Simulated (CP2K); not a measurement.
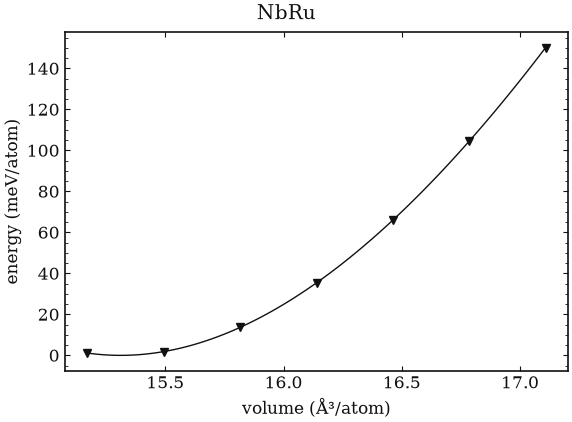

The plot gives the computed energy against volume for NbRu, space group Pm-3m (No. 221).

The given structure:
```xyz
2
Lattice="3.1840 0.0000 0.0000 0.0000 3.1840 0.0000 0.0000 0.0000 3.1840" Properties=species:S:1:pos:R:3 pbc="T T T"
Ru    1.5920    1.5920    1.5920
Nb    0.0000    0.0000    0.0000
```

Calculation (CP2K 2026.2): DFT in Gaussian orbitals with a plane-wave density, no spin polarisation; energies at scaled volumes of the given cell, shape and fractions fixed, counted from the fit's minimum, third-order Birch-Murnaghan fit. Level: LDA.

| setting | value |
| --- | --- |
| k mesh | 8×8×8 |
| occupations | Fermi–Dirac |
| smearing width | 0.1 eV |
| potentials | GTH PADE with UZH TZVP basis |
| density cutoff | 6123 eV |
| program settings | ngrids 4, basis sets Ru TZVP-MOLOPT-PBE-GTH-q16, basis sets Nb TZVP-MOLOPT-PBE-GTH-q13, cutoff ry 450 Ry, rel cutoff ry 60 Ry |

From this curve and the settings, what does the calculation give for the pressure at the same points?

The pressure falls from 2.62 GPa at volume 15.17 Å³/atom to −24.27 GPa at 17.11 Å³/atom, and changes sign near 15.32 Å³/atom.

```tsv
volume (Å³/atom)	pressure (GPa)
15.17	2.62
15.49	-3.20
15.82	-8.41
16.14	-13.07
16.46	-17.23
16.79	-20.95
17.11	-24.27
```

Time and hardware: the LDA equation of state behind this (2 atoms in its input) took 7.8 min on one thread of Arm Neoverse V2. The host was shared with other jobs, which can slow a run.
